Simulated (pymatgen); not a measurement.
# YbMg₂Bi₂: neutron powder diffraction

YbMg₂Bi₂, trigonal, space group P3̄m1 (No. 164); a = 4.726 Å and c = 7.645 Å. What is shown is a simulation from the crystal structure: neutrons of 2.0775 Å, from 10° to 105°, kinematic theory, the atoms at rest. Lines under 0.5 % of the strongest are left out.

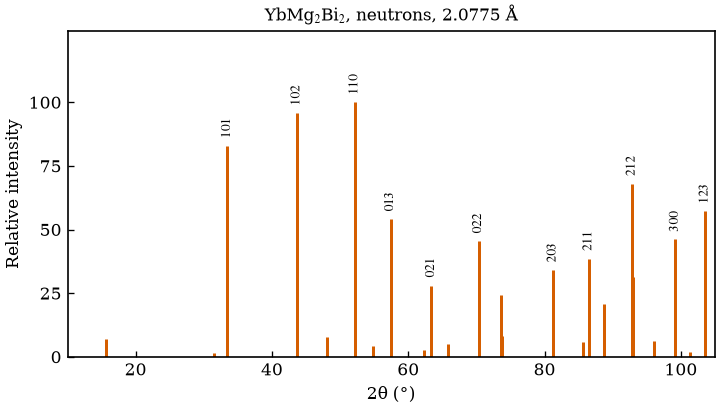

The strongest line is (110) at 2θ = 52.16°, which by Bragg's law belongs to a spacing of 2.363 Å. The next strongest, (102) at 43.66°, reaches 96 % of it. The lines (001), (003), (004) and (005) are orders of reflection by the same planes, stacked along the long c axis. The first line, (001) at 15.62°, comes from the widest-spaced planes that reflect noticeably, 7.645 Å apart.

The nine strongest lines:

| 2θ (°) | d (Å) | hkl | planes | relative intensity |
| --- | --- | --- | --- | --- |
| 33.46 | 3.608 | 101 | 12 | 83 |
| 43.66 | 2.794 | 102 | 12 | 96 |
| 52.16 | 2.363 | 110 | 6 | 100 |
| 57.39 | 2.163 | 013 | 12 | 54 |
| 70.31 | 1.804 | 022 | 12 | 45 |
| 86.49 | 1.516 | 211 | 24 | 38 |
| 92.84 | 1.434 | 212 | 24 | 68 |
| 99.18 | 1.364 | 300 | 6 | 46 |
| 103.54 | 1.322 | 123 | 24 | 57 |

The run (pymatgen, neutron powder pattern, YbMg2Bi2) took 1.5 s on 1 thread of Arm Neoverse V1, shared host.
